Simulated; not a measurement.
## Single-point calculation of GaP (part 1 of 2)

GaP (20 atoms in the cell), computed with DFT, PBE, plane waves, PAW, spin-polarised.

The structure derives from an entry of the Crystallography Open Database. Figures and captions count atoms from 1; the log counts them from 0 in places.

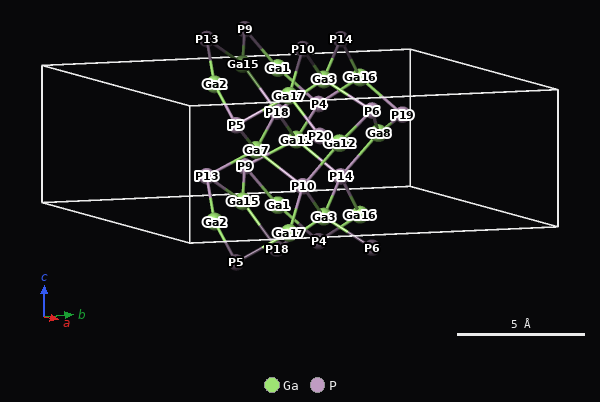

Figure 1. The structure (ball-and-stick view of the cell of the calculation, with the vacuum cut short, seen slightly off an axis; neighbours outside the cell are drawn fainter; atoms are numbered from 1 in the order of the input). An atom can appear more than once, as a periodic image.

The input
```yaml
crystal:
  lattice:
    - [18.6, 0.0, 0.0]
    - [0.0, 18.9, 0.0]
    - [0.0, 0.0, 5.4678606399]
  atoms:
    - { symbol: Ga, position: [0.2905094734, 0.5326818267, -0.0085379642], spin: 0.3 }
    - { symbol: Ga, position: [0.5331959806, 0.2938645356, -0.0085106463], spin: 0.3 }
    - { symbol: Ga, position: [0.5387334464, 0.5381063846, -0.0057482735], spin: 0.3 }
    - { symbol: P, position: [0.3052220731, 0.6189864856, 0.721774387], spin: 0.3 }
    - { symbol: P, position: [0.6208925995, 0.3083009964, 0.7217914516], spin: 0.3 }
    - { symbol: P, position: [0.6180720584, 0.6161867639, 0.7839256724], spin: 0.3 }
    - { symbol: Ga, position: [0.5380875456, 0.3856763059, 0.5020285946], spin: 0.3 }
    - { symbol: Ga, position: [0.5218652867, 0.6687298882, 0.5782680469], spin: 0.3 }
    - { symbol: P, position: [0.3057257582, 0.4522257145, 0.2906873806], spin: 0.3 }
    - { symbol: P, position: [0.608690039, 0.4635228069, 0.2504351186], spin: 0.3 }
    - { symbol: Ga, position: [0.3838346926, 0.537493396, 0.5020149454], spin: 0.3 }
    - { symbol: Ga, position: [0.67145491, 0.5215038114, 0.5782734671], spin: 0.3 }
    - { symbol: P, position: [0.4514375167, 0.3088177697, 0.290683132], spin: 0.3 }
    - { symbol: P, position: [0.462956376, 0.6069592237, 0.2504296779], spin: 0.3 }
    - { symbol: Ga, position: [0.4060140767, 0.407523774, 0.0778711292], spin: 0.3 }
    - { symbol: Ga, position: [0.4045919472, 0.6733348474, -0.0576128694], spin: 0.3 }
    - { symbol: Ga, position: [0.6761353837, 0.4060942016, -0.0576311201], spin: 0.3 }
    - { symbol: P, position: [0.462041826, 0.4626445319, 0.7441941495], spin: 0.3 }
    - { symbol: P, position: [0.4413359906, 0.7550589345, 0.6727659316], spin: 0.3 }
    - { symbol: P, position: [0.7592030197, 0.4422878016, 0.672897789], spin: 0.3 }
basis:
  ecutwfc: 420
kpoints:
  mp_grid: { grid: [1, 1, 6] }
hamiltonian:
  xc: pbe
scf:
  occupations: { method: gaussian, width: 0.05 }
  lower_state_search: "off"
  algorithm: density_mixing
output:
  forces: true
  eigenvalues: true
  stress: true
magnetization:
  spin_polarized: true
```

Launch command:
```bash
dft run input.yaml --threads 4 --pin off --max-ram 11264MiB --backend cpu --events-out ev --progress --plain --runs-dir out
```

Output
```
Engine: dft, x86_64-unknown-linux-gnu
Pseudopotentials: kind: paw
Pseudopotential: Ga, paw, valence charge 13, recommended cutoff 420 eV (normal), Ga.paw
Pseudopotential: P, paw, valence charge 5, recommended cutoff 420 eV (normal), P.paw
Functional definition: PBE
  parameter kappa = 0.804
  parameter beta = 0.06672455060314922
  exchange = pbe_x(kappa = kappa, mu = beta*pi^2/3)
  correlation = pbe_c(beta = beta)
Crystal: 20 atoms, lattice volume = 1922.172 Å³
Basis set: ecut = 420 eV, 37519 PW (Γ), exchange–correlation on 250×256×80 points (8 copies of the dense FFT grid, shifted against one another)
Bands: 113, of which v1, the nominal top of the filled ones, is band 90 counted from 1 (89 counted from 0)
Symmetry: 1 space group operations
Space group: P1 (ITA 1), of the structure as read, at distance tolerance 1.2e-4 Å
Magnetic group: BNS 1.1 (UNI 1), of the structure as read, at distance tolerance 1.2e-4 Å
k-points: 4 of 6 (time reversal used)
Non-local potential: Ga, projectors of the file, l = 0: 2, l = 1: 2, l = 2: 3, l = 3: 1
Non-local potential: P, projectors of the file, l = 0: 2, l = 1: 2, l = 2: 2
PAW form: soft (Blöchl's): semilocal exchange-correlation on the pseudo side does not see the compensation charge
PAW one-centre angular grid: Ga, 590 points (default); XC on 64 Gauss nodes
PAW one-centre angular grid: P, 110 points (default); XC on 64 Gauss nodes
Initial density: superposition of atomic densities (neutral atoms: chi_scale 0, normalization atom)
Starting moments: Σ|m| = 6 μB on 20 of 20 sites
Initial wavefunctions: pseudopotential atomic-orbital guess
Functional: x = pbe(κ = 0.804, μ = 0.2195149727645171), c = pbe(β = 0.06672455060314922)
SCF iter   1: F=—  HF=-45390.147312 eV  |F-HF|=—  |Δ(HF+E_count)|=         —  Δρ=1.61e-2 (↑1.41e-2 ↓1.61e-2)  dr2=1.88e1  dr2_m=1.95e0  M=0.000 μB ∫|m|=0.435 μB  β_m=0.30  ethr=3.10e-3  ⟨swp⟩=8.4  Hψ=4426  notcnv=0  defer=7
preconditioner: auto → Resta (q_TF=auto, 1.839 Å⁻¹)  ε∞=1.8  [insulator: Δε(μ)=1.405 eV  Ē_g=12.971 eV  σ=0.050 eV  W_gap=1.00  n_scr=218 (ndim 8)  ℏωp=11.4 eV  f_vac=0.690  D(μ)=0.00/eV (n_scr^D=0)  ε∞_Penn≈1.8  vacuum switching on, ρ_ref=1.2e-2 e/Å³]
spin=Collinear: Resta preconditioning applied to the charge; magnetization (m = ρ↑ − ρ↓) channel mixes plain (no charge-response kernel on spin).
SCF iter   2: F=—  HF=-45386.139294 eV  |F-HF|=—  |Δ(HF+E_count)|=    4.01e0  Δρ=1.06e-2 (↑8.58e-3 ↓1.06e-2)  dr2=4.28e0  dr2_m=9.69e-1  M=0.000 μB ∫|m|=0.352 μB  β_m=0.30  ethr=3.10e-3  ⟨swp⟩=3.2  Hψ=1408  notcnv=0  defer=133
SCF iter   3: F=—  HF=-45385.371728 eV  |F-HF|=—  |Δ(HF+E_count)|=   7.68e-1  Δρ=7.05e-3 (↑5.55e-3 ↓7.05e-3)  dr2=1.24e0  dr2_m=4.82e-1  M=0.000 μB ∫|m|=0.277 μB  β_m=0.30  ethr=2.38e-3  ⟨swp⟩=3.2  Hψ=1272  notcnv=0  defer=124
SCF iter   4: F=—  HF=-45385.258021 eV  |F-HF|=—  |Δ(HF+E_count)|=   1.14e-1  Δρ=4.43e-3 (↑3.82e-3 ↓4.43e-3)  dr2=2.33e-1  dr2_m=2.40e-1  M=0.000 μB ∫|m|=0.225 μB  β_m=0.30  ethr=6.91e-4  ⟨swp⟩=3.6  Hψ=1184  notcnv=0  defer=124
SCF iter   5: F=—  HF=-45385.268145 eV  |F-HF|=—  |Δ(HF+E_count)|=   1.01e-2  Δρ=2.72e-3 (↑2.64e-3 ↓2.72e-3)  dr2=6.64e-2  dr2_m=1.20e-1  M=0.000 μB ∫|m|=0.181 μB  β_m=0.30  ethr=1.29e-4  ⟨swp⟩=3.6  Hψ=1625  notcnv=0  defer=124
SCF iter   6: F=—  HF=-45385.274967 eV  |F-HF|=—  |Δ(HF+E_count)|=   6.82e-3  Δρ=1.89e-3 (↑1.81e-3 ↓1.89e-3)  dr2=1.38e-2  dr2_m=5.94e-2  M=0.000 μB ∫|m|=0.148 μB  β_m=0.30  ethr=3.69e-5  ⟨swp⟩=2.5  Hψ=1002  notcnv=0  defer=124
SCF iter   7: F=—  HF=-45385.279584 eV  |F-HF|=—  |Δ(HF+E_count)|=   4.62e-3  Δρ=1.35e-3 (↑1.26e-3 ↓1.35e-3)  dr2=1.43e-3  dr2_m=2.99e-2  M=0.000 μB ∫|m|=0.120 μB  β_m=0.30  ethr=7.69e-6  ⟨swp⟩=2.1  Hψ=935  notcnv=0  defer=124
Mixer restart at iter 7: flushing history
spin-set hold released at iteration 7 (site moments contracting): the magnetisation degrees of freedom join the quasi-Newton model from the next iteration; the mixer history was flushed
SCF iter   8: F=—  HF=-45385.282451 eV  |F-HF|=—  |Δ(HF+E_count)|=   2.87e-3  Δρ=9.63e-4 (↑8.93e-4 ↓9.63e-4)  dr2=5.85e-4  dr2_m=1.51e-2  M=0.000 μB ∫|m|=0.096 μB  β_m=0.65  ethr=7.94e-7  ⟨swp⟩=2.2  Hψ=1017  notcnv=0  defer=124
SCF iter   9: F=—  HF=-45385.292977 eV  |F-HF|=—  |Δ(HF+E_count)|=   1.05e-2  Δρ=3.15e-4 (↑3.15e-4 ↓2.81e-4)  dr2=5.68e-2  dr2_m=7.03e-5  M=0.000 μB ∫|m|=0.030 μB  β_m=0.43  ethr=3.25e-7  ⟨swp⟩=3.9  Hψ=1775  notcnv=0  defer=124
SCF iter  10: F=—  HF=-45385.285737 eV  |F-HF|=—  |Δ(HF+E_count)|=   7.24e-3  Δρ=3.41e-5 (↑3.41e-5 ↓3.38e-5)  dr2=7.17e-5  dr2_m=1.75e-5  M=0.000 μB ∫|m|=0.027 μB  β_m=0.46  ethr=3.25e-7  ⟨swp⟩=3.2  Hψ=1897  notcnv=0  defer=124
SCF iter  11: F=—  HF=-45385.285413 eV  |F-HF|=—  |Δ(HF+E_count)|=   3.24e-4  Δρ=2.69e-5 (↑2.26e-5 ↓2.69e-5)  dr2=4.27e-5  dr2_m=9.44e-6  M=0.000 μB ∫|m|=0.020 μB  β_m=0.44  ethr=3.98e-8  ⟨swp⟩=2.8  Hψ=1072  notcnv=0  defer=124
SCF iter  12: F=—  HF=-45385.285421 eV  |F-HF|=—  |Δ(HF+E_count)|=   8.16e-6  Δρ=1.86e-5 (↑1.86e-5 ↓1.77e-5)  dr2=2.01e-6  dr2_m=5.63e-6  M=0.000 μB ∫|m|=0.016 μB  β_m=0.66  ethr=2.37e-8  ⟨swp⟩=2.0  Hψ=968  notcnv=0  defer=124
SCF iter  13: F=—  HF=-45385.285440 eV  |F-HF|=—  |Δ(HF+E_count)|=   1.86e-5  Δρ=1.02e-5 (↑1.02e-5 ↓9.82e-6)  dr2=1.50e-5  dr2_m=1.26e-6  M=0.000 μB ∫|m|=0.008 μB  β_m=0.66  ethr=1.11e-9  ⟨swp⟩=3.1  Hψ=1826  notcnv=0  defer=124
SCF iter  14: F=—  HF=-45385.285442 eV  |F-HF|=—  |Δ(HF+E_count)|=   1.73e-6  Δρ=5.04e-6 (↑5.04e-6 ↓4.75e-6)  dr2=3.50e-6  dr2_m=3.13e-7  M=0.000 μB ∫|m|=0.004 μB  β_m=0.55  ethr=1.11e-9  ⟨swp⟩=3.5  Hψ=1617  notcnv=0  defer=124
SCF iter  15: F=—  HF=-45385.285442 eV  |F-HF|=—  |Δ(HF+E_count)|=   2.15e-7  Δρ=2.89e-6 (↑2.54e-6 ↓2.89e-6)  dr2=1.56e-7  dr2_m=1.24e-7  M=0.000 μB ∫|m|=0.002 μB  β_m=0.58  ethr=1.11e-9  ⟨swp⟩=2.0  Hψ=1055  notcnv=0  defer=124
iter 16 did not close the SCF: its close was put off for a magnetic moment that had not settled (scf_convergence_deferred on its scf_iter line)
SCF iter  16: F=-45385.285442 eV  HF=-45385.285442 eV  |F-HF|=6.44e-8  |Δ(HF+E_count)|=   3.73e-7  Δρ=1.41e-6 (↑1.41e-6 ↓1.40e-6)  dr2=9.72e-9  dr2_m=3.31e-8  M=0.000 μB ∫|m|=0.001 μB  β_m=0.67  ethr=5.56e-11  ⟨swp⟩=18.5  Hψ=5360  notcnv=0
iter 17 did not close the SCF: its close was put off for a magnetic moment that had not settled (scf_convergence_deferred on its scf_iter line)
SCF iter  17: F=-45385.285442 eV  HF=-45385.285442 eV  |F-HF|=1.62e-9  |Δ(HF+E_count)|=   1.29e-7  Δρ=6.13e-7 (↑5.60e-7 ↓6.13e-7)  dr2=8.40e-9  dr2_m=5.02e-9  M=0.000 μB ∫|m|=0.000 μB  β_m=0.62  ethr=5.40e-12  ⟨swp⟩=2.0  Hψ=2792  notcnv=0
iter 18 did not close the SCF: its close was put off for a magnetic moment that had not settled (scf_convergence_deferred on its scf_iter line)
SCF iter  18: F=-45385.285442 eV  HF=-45385.285442 eV  |F-HF|=8.69e-9  |Δ(HF+E_count)|=   1.63e-8  Δρ=3.06e-7 (↑3.06e-7 ↓2.04e-7)  dr2=1.12e-8  dr2_m=9.13e-10  M=0.000 μB ∫|m|=0.000 μB  β_m=0.53  ethr=4.67e-12  ⟨swp⟩=2.0  Hψ=2605  notcnv=0
iter 19 did not close the SCF: its close was put off for a magnetic moment that had not settled (scf_convergence_deferred on its scf_iter line)
SCF iter  19: F=-45385.285442 eV  HF=-45385.285442 eV  |F-HF|=1.74e-9  |Δ(HF+E_count)|=   1.32e-9  Δρ=1.63e-7 (↑1.12e-7 ↓1.63e-7)  dr2=2.50e-9  dr2_m=2.76e-10  M=0.000 μB ∫|m|=0.000 μB  β_m=0.49  ethr=4.67e-12  ⟨swp⟩=1.4  Hψ=2038  notcnv=0
SCF iter  20: F=-45385.285442 eV  HF=-45385.285442 eV  |F-HF|=2.04e-10  |Δ(HF+E_count)|=  3.71e-10  Δρ=8.41e-8 (↑7.62e-8 ↓8.41e-8)  dr2=2.72e-10  dr2_m=1.04e-10  M=0.000 μB ∫|m|=0.000 μB  ethr=1.39e-12  ⟨swp⟩=1.2  Hψ=1974  notcnv=0
WARN: the starting moments were not kept: the SCF closed with an absolute magnetisation of 5.4e-5 μB, where they sum to 6 μB in size (20 sites). That is at most 0.1 of that sum. Measured as dr2_m measures the in/out step, that magnetisation stands 5.2e-11 eV from none, at or under the dr2_threshold of 1.0e-7 eV: it is no larger than a step whose dr2_m would equal this threshold. The system may hold no moment; this SCF shows only that its start led to no more than that. To try another start: raise the starting moments (crystal.atoms[].spin, magnetization.per_species, magnetization.initial_magnetization, or on a non-collinear deck that types none of these the spinor_matrix: blocks that start its atoms; where the total moment is fixed, keep their sum and leave initial_magnetization as it is; typed ones take the place of any that the run laid by itself, positive ones on a crystal's lanthanoids without a Hubbard term where scf.initial_density.shell_occupations: [] is typed) or, if the notice of its spin-set hold's release reads "site moments contracting" or "site moments show no strong build", lengthen the hold (scf.mixing.spin_hold: { on: { confirm: 4 } }). Each may lead to a state that holds a moment. A second SCF, from the converged charge density, with the starting moments and any scf.initial_density.shell_occupations laid on it anew, would have followed, and was not run: the deck does not ask for one (magnetization.retry_lost_moments is false, the default). To let it run, set magnetization.retry_lost_moments: true and run the deck again, where that key's refused combinations let it; where memory then withholds it, that run's warning says so.
SCF 1 converged in 20 iterations: F = -45385.285442 eV  dr2 = 2.72e-10
  greatest PAW one-centre occupation: 0.995 electrons in one spin orbital (limit 2), on the Ga atom at site 0 (counted from 0), in its partial waves of l = 2
```

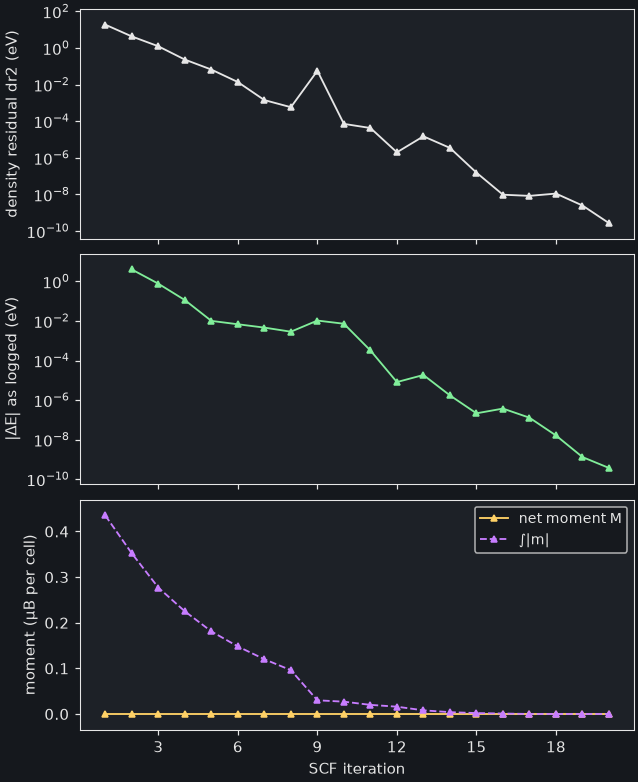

Figure 2. Convergence of the self-consistent field: density residual dr2, size of the energy change and magnetic moment against the SCF iteration. The residual falls unevenly and jumps up by a factor of two or more 2 times on the way down. The net moment stays at 0.0 μB per cell, and ∫|m| falls to zero.

```
SCF converged after 20 iterations
Magnetization: 0.0000 μB (90.0000 up, 90.0000 down)
Absolute magnetization: 0.0001 μB (∫|ρ↑−ρ↓|, with the PAW one-centre terms)
Spin contamination: 0.0000 ħ² per cell (⟨S²⟩ above its minimum at these occupations)
Per-site moments (μB) at R_I (Å): [(2.638568049935046e-7, 0.9140437043668869), (2.6661011606891643e-7, 0.9140178472784137), (4.2664644718531556e-7, 0.9798135820551714), (-8.843450741750887e-7, 0.9140437043668869), (-8.929813500502322e-7, 0.9140178472784137), (-8.815651659011161e-7, 0.9632277100377394), (5.741382512993575e-7, 0.9918649338616339), (-1.0191574446350582e-7, 0.9381722878643733), (-1.2094565328737042e-6, 0.9287467972435469), (-1.1127965280266435e-6, 0.9752148790927911), (5.722440202428918e-7, 0.9918782594020459), (-9.228666687831065e-8, 0.9382039917616735), (-1.2122947202283748e-6, 0.9286981961886297), (-1.102875695256621e-6, 0.9752139452450713), (5.468356732592729e-7, 0.9674082648863607), (-3.464652452241254e-7, 0.9247960363731045), (-3.3270410606203296e-7, 0.9247858231476827), (-1.098234588482148e-6, 0.9674082648863607), (2.7510557459318117e-6, 0.9247960363731045), (2.674953938319772e-6, 0.9247858231476827)]
Free energy (F): -45385.285442 eV
Harris-Foulkes:  -45385.285442 eV  (|F-HF|=2.04e-10)
Internal energy: -45385.285442 eV  (E = F + TS)
E sigma→0 (E₀):  -45385.285442 eV
```

The run behind this (20 atoms in its input) took 2.5 min of wall time on 4 threads of Intel Xeon at 2.7 GHz, with a peak memory of 4.7 GiB. The host was shared, so the time is rough. The program was a development build.
